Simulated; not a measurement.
# Al on the Mg site in MgF₂: how the atoms around it move

Al on the Mg site in MgF₂, a crystal with space group P4₂/mnm: neutral, in a supercell of 72 atoms whose total spin moment was set to 1 μB. The atoms were relaxed with PBEsol.

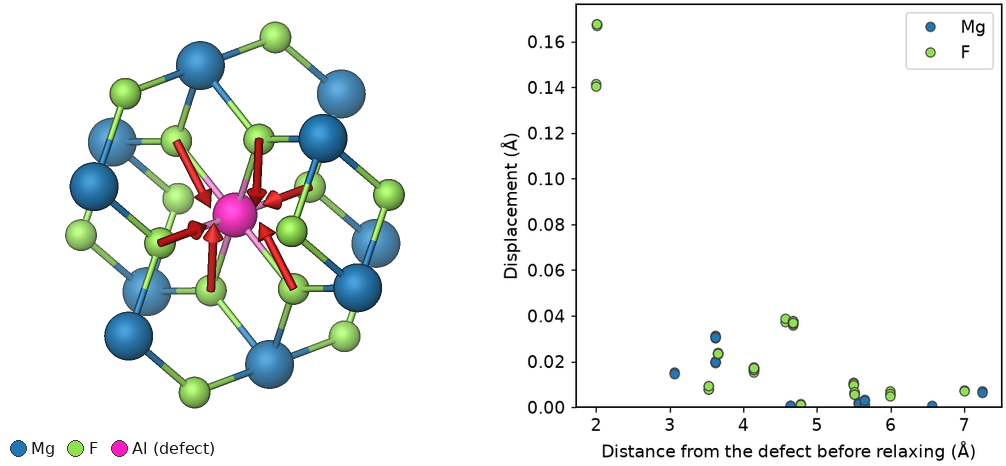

Left: the surroundings of the defect before relaxing, with arrows 9 times as long as the displacements. Right: how far each other atom moves.

The nearest neighbours of the Al atom are six F. Their distance from it shrinks from 2.00 to 1.85 Å on average. The largest displacement of another atom is 0.17 Å; beyond 4.6 Å, half the shortest distance between a defect and its periodic image, no atom moves by more than 0.04 Å.

Measured cost: 2.2 min on 4 threads of Arm Neoverse V2, shared host (relaxation of atoms, PBEsol, spin-polarised, Mg23AlF48, 72 atoms, k-mesh 1×1×1, cutoff 420 eV).
